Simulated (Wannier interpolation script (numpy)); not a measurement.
# Berry curvature of Ni

Nickel (Ni), cubic, space group Fm3̄m (No. 225); a = 3.524 Å. PBE with spin–orbit coupling in Quantum ESPRESSO; Wannier functions on 7 × 7 × 7 k-points give the curvature at any point between. The map shows the x component of the Berry curvature of the filled states on the plane through Γ at right angles to [1 0 1], over one repeat of the reciprocal lattice. x, y and z run along the cube edges. The majority spins point along [1 1 1]; turning them round would reverse the colours.

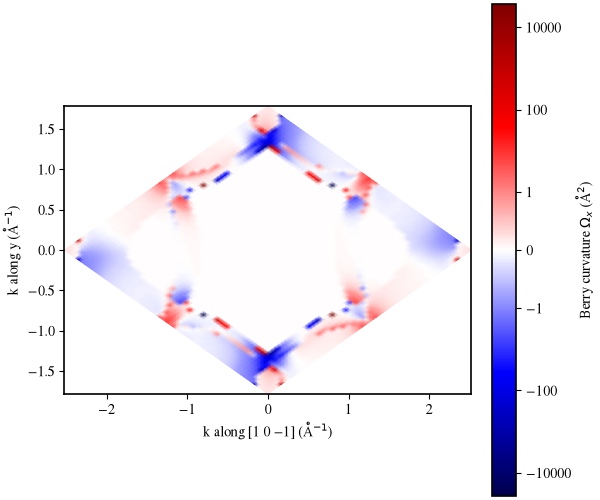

The curvature is very uneven: less than 0.2 % of the points hold half of its total size. Sampled on 61 × 61 points, the values run from −36220 to 36330 Å², and the colour scale is logarithmic away from zero. The points lie 0.051 Å⁻¹ apart; finer structure doesn't show, so thin lines can break up into dashes, and the extremes depend on the spacing. Large values arise where a filled and an empty band nearly touch. Sums over the zone, such as the Hall conductivity, therefore need dense meshes.

Unless a measurement is named, the values are calculated.

Measured cost of this study's runs, whether or not they are used above (PBE, spin-orbit, Ni, 1 atom, cutoff 1129.3 eV), on shared hosts:

| program | run | k-mesh | hardware | wall time |
| --- | --- | --- | --- | --- |
| Quantum ESPRESSO's pw.x | SCF | 10×10×10 | 4 MPI ranks of Arm Neoverse N1 | 55 s |
| Quantum ESPRESSO's pw.x | states at fixed density | 7×7×7 | 4 MPI ranks of Arm Neoverse N1 | 2.6 min |
| Wannier interpolation script | sums over meshes up to 154×154×154 | 7×7×7 | 4 threads of Arm Neoverse N1 | 3.6 min |

Each time is that of one step. Some steps read the files of earlier runs, which need not all be listed here.
